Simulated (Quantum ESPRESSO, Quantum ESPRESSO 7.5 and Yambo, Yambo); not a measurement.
## Quasiparticle gap of Te2Mo (2H monolayer) in Yambo

How does a plane-wave GW calculation on Te2Mo (2H monolayer) run from the first input to the gap?

Calculated with Quantum ESPRESSO 7.5 and Yambo 5.3.0; PBE and many-body steps on it, plane waves.

**The experiments to reproduce.**

- Gap 1.352 ± 0.003 eV: free-particle direct gap at K; magneto-absorption of Rydberg excitons; 4 K; monolayer (exfoliated monolayer encapsulated in hBN; kappa assumed 4.4) (“Revealing exciton masses and dielectric properties of monolayer semiconductors with high magnetic fields”, 2019, pmc:6744484).

- Gap 1.175 eV: optical gap, A:1s exciton energy at zero field; optical transmission; 4 K; monolayer (exfoliated monolayer encapsulated in hBN) (“Revealing exciton masses and dielectric properties of monolayer semiconductors with high magnetic fields”, 2019, pmc:6744484).

- Gap 1.9 eV: quasiparticle gap from dI/dV spectrum; scanning tunneling spectroscopy; 9 K; monolayer (MBE-grown monolayer on HOPG, 1H domain) on HOPG (“Electronic Janus lattice and kagome-like bands in coloring-triangular MoTe2 monolayers”, 2023, pmc:10562484).

- Gap 1.1 eV: direct optical gap (A exciton) from PL; photoluminescence; 300 K; monolayer (exfoliated monolayer on 90 nm SiO2/Si) on SiO2/Si (“Direct versus indirect band gap emission and exciton-exciton annihilation in atomically thin molybdenum ditelluride (MoTe2)”, 2016, arxiv:1602.03071).

Most raw output is cut from this account.

## Step 1: The starting structure

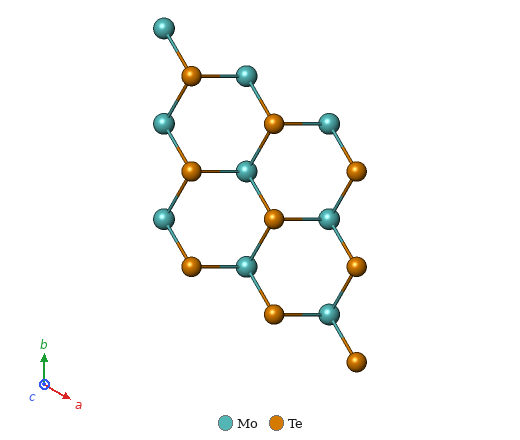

The starting structure, seen from above (molybdenum teal, tellurium orange). 3×3×1 cells are drawn.

The cell holds 3 atoms: 1 Mo and 2 Te. Its edges and angles: a = 3.560 Å, b = 3.560 Å, c = 17.000 Å, α = 90.0°, β = 90.0°, γ = 120.0°. Vacuum lies along c.

As a file:

```cif
data_structure
_symmetry_space_group_name_H-M 'P 1'
_symmetry_Int_Tables_number 1
_cell_length_a 3.5604
_cell_length_b 3.5604
_cell_length_c 17.0000
_cell_angle_alpha 90.000
_cell_angle_beta 90.000
_cell_angle_gamma 120.000
_cell_volume 186.63
loop_
_atom_site_label
_atom_site_type_symbol
_atom_site_fract_x
_atom_site_fract_y
_atom_site_fract_z
_atom_site_occupancy
Mo1 Mo 0.33333 0.66667 0.50000 1
Te2 Te 0.66667 0.33333 0.60649 1
Te3 Te 0.66667 0.33333 0.39351 1
```

The structure was relaxed with PBE. The runs that relaxed it are not among those shown. Spin-orbit coupling is left out unless a step names it.

## Step 2: Ground state

This step: Quantum ESPRESSO 7.5; DFT, PBE, plane waves, norm-conserving pseudopotentials.

The ground-state density comes first.

pw.in reads:

```
&control
  calculation = 'scf'
  prefix = 'x'
  outdir = 'o'
  pseudo_dir = 'pseudo'
/
&system
  ibrav = 0
  nat = 3
  ntyp = 2
  ecutwfc = 88.0
  nbnd = 36
  force_symmorphic = .true.
/
&electrons
  conv_thr = 1e-10
  electron_maxstep = 80
  mixing_beta = 0.5
/
ATOMIC_SPECIES
  Mo 95.95 Mo.upf
  Te 127.6 Te.upf
CELL_PARAMETERS angstrom
  3.5604220229 -0.0000000002 0.0000000000
  -1.7802110113 3.0834159202 0.0000000000
  0.0000000000 0.0000000000 17.0000000000
ATOMIC_POSITIONS crystal
  Mo 0.3333333333 0.6666666667 0.5000000000
  Te 0.6666666667 0.3333333333 0.6064934468
  Te 0.6666666667 0.3333333333 0.3935065532
K_POINTS automatic
  12 12 1 0 0 0
```

Started as:

```
OMP_NUM_THREADS=1 mpirun -n 4 pw.x -nk 4 -in pw.in > pw.out
```

Wall time 3.3 min (4 MPI ranks of Intel Xeon Platinum 8259CL at 2.50GHz (Skylake/Cascade Lake), shared host); peak memory 0.95 GiB.

Numbers from this step:

```
total energy               : -17178.5869 eV
gap                        : 1.070 eV
k of the valence top       : 0.3333, 0.3333, 0
k of the conduction bottom : 0.3333, 0.3333, 0
least direct gap           : 1.070 eV
```

The gap is direct, at (0.333, 0.333, 0.000).

## Step 3: Bands along the symmetry lines

Levels along a band path, at the cheap level, show where the edges lie and whether the meshes to come will hold them.

pw.in reads:

```
&control
  calculation = 'bands'
  prefix = 'x'
  outdir = 'o'
  pseudo_dir = 'pseudo'
/
&system
  ibrav = 0
  nat = 3
  ntyp = 2
  ecutwfc = 88.0
  nbnd = 37
  force_symmorphic = .true.
/
&electrons
  conv_thr = 1e-9
  electron_maxstep = 80
  diago_full_acc = .true.
  diago_thr_init = 5e-6
/
ATOMIC_SPECIES
  Mo 95.95 Mo.upf
  Te 127.6 Te.upf
CELL_PARAMETERS angstrom
  3.5604220229 -0.0000000002 0.0000000000
  -1.7802110113 3.0834159202 0.0000000000
  0.0000000000 0.0000000000 17.0000000000
ATOMIC_POSITIONS crystal
  Mo 0.3333333333 0.6666666667 0.5000000000
  Te 0.6666666667 0.3333333333 0.6064934468
  Te 0.6666666667 0.3333333333 0.3935065532
K_POINTS crystal
  25
  0.00000000 0.00000000 0.00000000 1
  0.06250000 0.00000000 0.00000000 1
  0.12500000 0.00000000 0.00000000 1
  0.18750000 0.00000000 0.00000000 1
  0.25000000 0.00000000 0.00000000 1
  0.31250000 0.00000000 0.00000000 1
  0.37500000 0.00000000 0.00000000 1
  0.43750000 0.00000000 0.00000000 1
  0.50000000 0.00000000 0.00000000 1
  0.47916667 0.04166667 0.00000000 1
  0.45833333 0.08333333 0.00000000 1
  0.43750000 0.12500000 0.00000000 1
  0.41666666 0.16666666 0.00000000 1
  0.39583333 0.20833333 0.00000000 1
  0.37500000 0.25000000 0.00000000 1
  0.35416666 0.29166666 0.00000000 1
  0.33333333 0.33333333 0.00000000 1
  0.29166666 0.29166666 0.00000000 1
  0.25000000 0.25000000 0.00000000 1
  0.20833333 0.20833333 0.00000000 1
  0.16666666 0.16666666 0.00000000 1
  0.12500000 0.12500000 0.00000000 1
  0.08333333 0.08333333 0.00000000 1
  0.04166667 0.04166667 0.00000000 1
  0.00000000 0.00000000 0.00000000 1
```

Run time: 43 s. Hardware: 4 MPI ranks; peak memory 0.66 GiB; 2.8 min of CPU time.

Numbers from this step:

- gap: 1.070 eV
- k of the valence top: 0.3333, 0.3333, 0
- k of the conduction bottom: 0.3333, 0.3333, 0
- least direct gap: 1.070 eV

The gap is 1.070 eV, as in the run before at this level.

Electronic bands along the path, in eV, zero at the top of the highest filled band:

```csv
point,band 28,band 29,band 30,band 31,band 32,band 33,band 34,band 35
Γ,-1.63,-0.87,-0.87,-0.45,3.02,3.02,3.28,3.28
M,-2.26,-1.62,-0.73,-0.33,1.38,1.71,3.25,3.61
K,-2.91,-2.90,-1.73,0.00,1.07,1.87,2.48,3.97
Γ,-1.63,-0.87,-0.87,-0.45,3.02,3.02,3.28,3.28
```

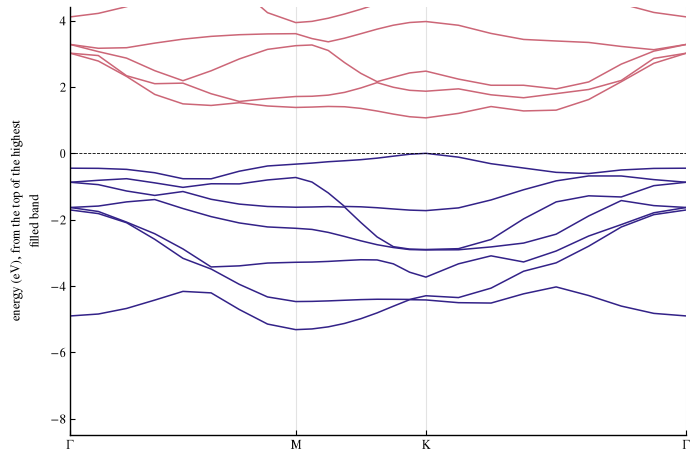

Electronic bands along the path; lines of filled and empty bands in two colours.

## Step 4: Empty states on the mesh, 6×6×1 mesh, 279 bands

The sums over transitions need many empty states on a uniform mesh; this step solves for them.

pw.in reads:

```
&control
  calculation = 'nscf'
  prefix = 'x'
  outdir = 'o'
  pseudo_dir = 'pseudo'
/
&system
  ibrav = 0
  nat = 3
  ntyp = 2
  ecutwfc = 88.0
  nbnd = 279
  force_symmorphic = .true.
/
&electrons
  conv_thr = 1e-9
  electron_maxstep = 80
  diago_full_acc = .true.
  diago_thr_init = 5e-6
/
ATOMIC_SPECIES
  Mo 95.95 Mo.upf
  Te 127.6 Te.upf
CELL_PARAMETERS angstrom
  3.5604220229 -0.0000000002 0.0000000000
  -1.7802110113 3.0834159202 0.0000000000
  0.0000000000 0.0000000000 17.0000000000
ATOMIC_POSITIONS crystal
  Mo 0.3333333333 0.6666666667 0.5000000000
  Te 0.6666666667 0.3333333333 0.6064934468
  Te 0.6666666667 0.3333333333 0.3935065532
K_POINTS automatic
  6 6 1 0 0 0
```

Elapsed: 4.1 min, on 4 MPI ranks; peak memory 2 GiB; 16 min of CPU time.

This step gave:

| Quantity | Value |
| --- | --- |
| gap | 1.070 eV |
| k of the valence top | 0.3333, 0.3333, 0 |
| k of the conduction bottom | 0.3333, 0.3333, 0 |
| least direct gap | 1.070 eV |
| k points computed | 7 |
| lowest point of the top converged band, above the valence top | 65.7151 eV |

On this mesh the gap is 1.070 eV.

## Step 5: Conversion and set-up

This step: Yambo 5.3.0; conversion and set-up on PBE, plane waves, norm-conserving pseudopotentials.

The states are converted to the many-body program's format and the q mesh is built.

Started as:

```
(cd o/x.save; p2y > p2y.log; mv SAVE ../..); yambo > setup.log
```

## Step 6: Screening and self-energy, 6×6×1 mesh, 146 bands, screening to 108.8 eV

G0W0 replaces the xc potential by the self-energy, built once from these orbitals. Only a window of levels is corrected, while the sums run over the empty bands that the input names.

This step: G0W0 on PBE, plane waves, norm-conserving pseudopotentials.

gw2.in reads:

```
HF_and_locXC
gw0
dyson
ppa
em1d
rim_cut
rim_w
RandQpts= 3000000
RandGvec= 100 RL
CUTGeo= "slab z"
RandGvecW= 9 RL
EXXRLvcs= 88 Ry
VXCRLvcs= 352 Ry
Chimod= "HARTREE"
% BndsRnXp
 1 | 146 |
%
NGsBlkXp= 8 Ry
% LongDrXp
 1 | 1 | 0 |
%
% GbndRnge
 1 | 146 |
%
DysSolver= "n"
ExtendOut
PPAPntXp= 27.21138 eV
% QPkrange
 7 | 7 | 30 | 33 |
 1 | 1 | 30 | 33 |
%
```

Started as:

```
OMP_NUM_THREADS=1 mpirun -n 4 yambo -F gw2.in -J gw2 -C gw2 > gw2.log
```

This step gave:

- G0W0 gap on the points computed: 1.731 eV
- starting gap on the mesh: 1.070 eV
- k of the valence top: 0.3333, 0.3333, 0
- k of the conduction bottom: 0.3333, 0.3333, 0
- least direct G0W0 gap on the computed points: 1.731 eV
- Z at the valence top: 0.7216
- Z at the conduction bottom: 0.7151

The gap on the mesh goes from 1.07 eV to 1.73 eV, a correction of +0.66 eV.

Limits: finite bands, cutoff and mesh; no spin-orbit coupling. v1 is the top filled band, c1 the lowest empty one. The levels before and after the correction (eV, zero at the valence-band top of each column):

```csv
,conduction bottom,valence top
Kohn-Sham,1.07,0.00
G0W0,1.73,0.00
```

```csv
,level,energy (eV)
Kohn-Sham,(0.333 0.333 0) v2,-1.726
Kohn-Sham,(0.333 0.333 0) v1,0.000
Kohn-Sham,(0.333 0.333 0) c1,1.070
Kohn-Sham,(0.333 0.333 0) c2,1.873
G0W0,(0.333 0.333 0) v2,-2.108
G0W0,(0.333 0.333 0) v1,0.000
G0W0,(0.333 0.333 0) c1,1.731
G0W0,(0.333 0.333 0) c2,2.441
```

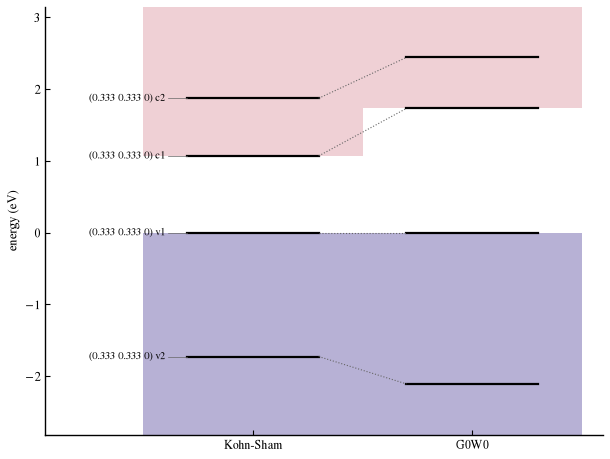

Levels before and after the correction. Shaded: valence and conduction bands.

## Step 7: Where the time went

Times are wall times on the hardware named with each run. The host was busy with other work, so they are no guide to cost.

```csv
step,time,memory (GiB)
ground state,3.3 min,0.95
bands along the symmetry lines,43 s,0.66
empty states on the mesh,4.1 min,2.0
```

## Step 8: Outcome

| Quantity | Value |
| --- | --- |
| PBE gap | 1.07 eV, direct |
| G0W0 gap on the mesh | 1.73 eV |
| GW settings | 6×6×1 mesh, 146 bands, screening to 108.8 eV, Godby-Needs plasmon pole |
| known limits | not at the basis limit; no spin-orbit coupling |

**Reading.** G0W0 moves the gap on the mesh from 1.07 eV to 1.73 eV (+0.66 eV), with Z of 0.72 and 0.72 at the edges. Only 2 of the mesh's irreducible points were corrected, so a valley elsewhere could overtake. The dearest step here is «screening and self-energy». Against experiment, by G0W0@PBE: the direct gap of 1.73 eV lies +0.38 eV from the measured 1.352 ± 0.003 eV (electronic, 4 K, encapsulated, 2019); the direct gap of 1.73 eV lies +0.56 eV from the measured 1.175 eV (exciton, 4 K, encapsulated, 2019); the gap of 1.73 eV lies −0.17 eV from the measured 1.9 eV (electronic, 9 K, on HOPG, 2023); the direct gap of 1.73 eV lies +0.63 eV from the measured 1.1 eV (exciton, 300 K, on SiO2/Si, 2016). An exciton line or allowed optical edge lies below the quasiparticle gap by the binding energy; a forbidden edge can push the onset above it. The computed sheet is free-standing; a substrate or cover screens it further and lowers both gap and binding, while the exciton line moves little. The calculation has static nuclei and no excitons; a measured gap holds zero-point and thermal motion, which mostly lowers it. With atoms this heavy the missing spin-orbit coupling can matter too. Bands and cutoff are finite, so the gap is not at the basis limit. The miss can reach some tenths of an eV and take either sign; the mesh is an error of its own. In the G0W0 run levels were corrected at 2 k points alone, so a gap called «on the mesh» is the least over those, and an edge elsewhere would be missed.

[Paths, hosts, dates, memory and timing lines, banners, echoed tables and standing remarks are left out of the program output.]

[Logs are printed without paths, hosts, clocks, repeated set-up lines and the standing remarks that a program may print on its own settings, such as how far it seeks lower states.]

[Runs of the session that timed out or met a known fault of the program may be left out.]

[Hosts, paths, dates, database ids (printed as entryN), source tags and the programs' standing remarks are cut or masked in the printed files.]
